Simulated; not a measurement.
**Run report: Ge2H5SCl (charge −1), single-point calculation**

Ge2H5SCl, charge −1, multiplicity 6, computed with UKS SPW92/def2-mTZVPP.

Some settings of this run were made unusual or wrong on purpose. The geometry comes from this level: PBE0-D4/def2-TZVP. Figures and captions count atoms from 1; the log counts them from 0 in places.

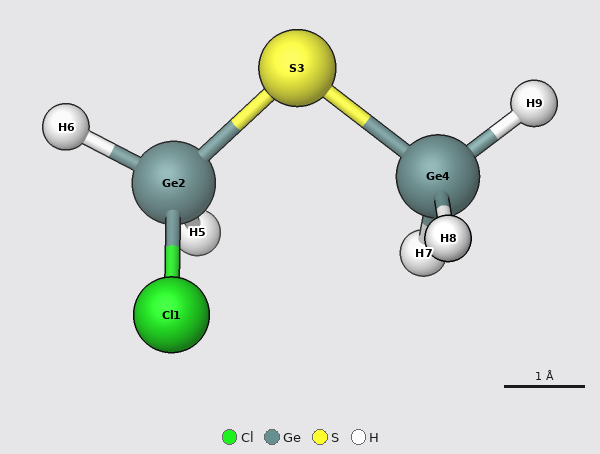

**Figure 1.** The structure (ball-and-stick view, seen at a tilt; atoms are numbered from 1 in the order of the input). Sticks mark near contacts.

### Input
```yaml
crystal:
  periodic: [false, false, false]
  atoms:
    - {symbol: Cl, position_ang: [-0.116933, 0.518385, -2.508739]}
    - {symbol: Ge, position_ang: [0.733266, 1.341595, -0.700770]}
    - {symbol: S, position_ang: [-0.618967, 0.992818, 0.997844]}
    - {symbol: Ge, position_ang: [-0.699229, -1.237785, 0.901476]}
    - {symbol: H, position_ang: [2.070444, 0.613770, -0.514993]}
    - {symbol: H, position_ang: [0.866275, 2.854427, -0.894937]}
    - {symbol: H, position_ang: [0.690502, -1.763693, 0.511234]}
    - {symbol: H, position_ang: [-1.751321, -1.676041, -0.122919]}
    - {symbol: H, position_ang: [-1.085437, -1.689875, 2.314603]}
basis:
  gaussian: {orbitals: def2-mTZVPP, final_grid: {core_spheres: 8, valence_spheres: 7, degree: 23}}
total_charge: -1
magnetization: {spin_polarized: true, initial_magnetization: 5}
hamiltonian: {xc: {name: SPW92}}
accuracy: high
output: {forces: true}
```

Run on 4 threads of AMD EPYC, 15 GiB of memory available, shared host.

Launch command:
```bash
dft run in.yaml --threads 4 --pin off --events-out ev --progress --plain --max-ram 10444MiB
```

### What the program printed
```
Functional definition: SPW92
  name "SPW92"
  cite "Dirac, Proc. Camb. Phil. Soc. 26, 376 (1930) doi:10.1017/S0305004100016108"
  cite "Slater, Phys. Rev. 81, 385 (1951) doi:10.1103/PhysRev.81.385"
  cite "Perdew & Wang, Phys. Rev. B 45, 13244 (1992) doi:10.1103/PhysRevB.45.13244"
  exchange = slater_x
  correlation = pw_c
2966 factors; integrals over basis functions are off by at most 2.2e-8 eV
mean field evaluation 1: about -136211.2239 eV, gradient 3.3e1 eV
mean field evaluation 2: about -136194.3327 eV, gradient 5.9e1 eV
mean field evaluation 4: about -136213.7018 eV, gradient 1.5e1 eV
mean field evaluation 8: about -136215.9480 eV, gradient 4.2e0 eV
mean field evaluation 16: about -136215.9119 eV, gradient 4.2e0 eV
mean field evaluation 32: about -136214.3635 eV, gradient 8.6e0 eV
mean field evaluation 64: about -136215.0720 eV, gradient 7.9e0 eV
mean field evaluation 96: about -136216.0061 eV, gradient 2.6e0 eV
mean field -136216.12083318 eV, -5005.8501100164 hartree, gradient 6.6e-8 eV, S^2 8.752114; 8 other end points of the search recorded, 0 dependent functions left out
the calculation of the forces begins
reference -136216.12083678 eV, -5005.8501101486 hartree; 54, 49 occupied and 97, 102 virtual orbitals, 2966 factors
Total energy: -136216.12083678 eV, -5005.8501101486 hartree
Atom 0 at    -0.116933     0.518385    -2.508739 Å, force    -1.811214    -1.740001    -3.728744 eV/Å
Atom 1 at     0.733266     1.341595    -0.700770 Å, force     3.057395     2.590462     0.622280 eV/Å
Atom 2 at    -0.618967     0.992818     0.997844 Å, force    -3.085720     2.904525     3.585877 eV/Å
Atom 3 at    -0.699229    -1.237785     0.901476 Å, force    -0.309335    -3.038295     0.160111 eV/Å
Atom 4 at     2.070444     0.613770    -0.514993 Å, force     1.286442    -0.073568    -0.198241 eV/Å
Atom 5 at     0.866275     2.854427    -0.894937 Å, force     0.735572     0.490068    -0.357932 eV/Å
Atom 6 at     0.690502    -1.763693     0.511234 Å, force     0.278427    -0.541576    -0.044114 eV/Å
Atom 7 at    -1.751321    -1.676041    -0.122919 Å, force    -0.176106    -0.246329    -0.136604 eV/Å
Atom 8 at    -1.085437    -1.689875     2.314603 Å, force     0.024539    -0.345285     0.097366 eV/Å
Dipole moment:    -0.027962     0.003618     0.144393 e Å
```

### Outcome

| quantity | value |
| --- | --- |
| outcome | converged |
| total energy | −136216.1208 eV |
| ⟨S²⟩ | 8.752 |
| SCF solution under orbital rotations | stable |
| largest force (length of the vector) | 5.551 eV/Å |
| wall time | 3.5 s (CPU time 12 s) |
| peak memory | 0.61 GiB |

### What went wrong

A setting was made wrong on purpose: spin. The run converged all the same; its numbers are those of the faulty input and shouldn't be used.
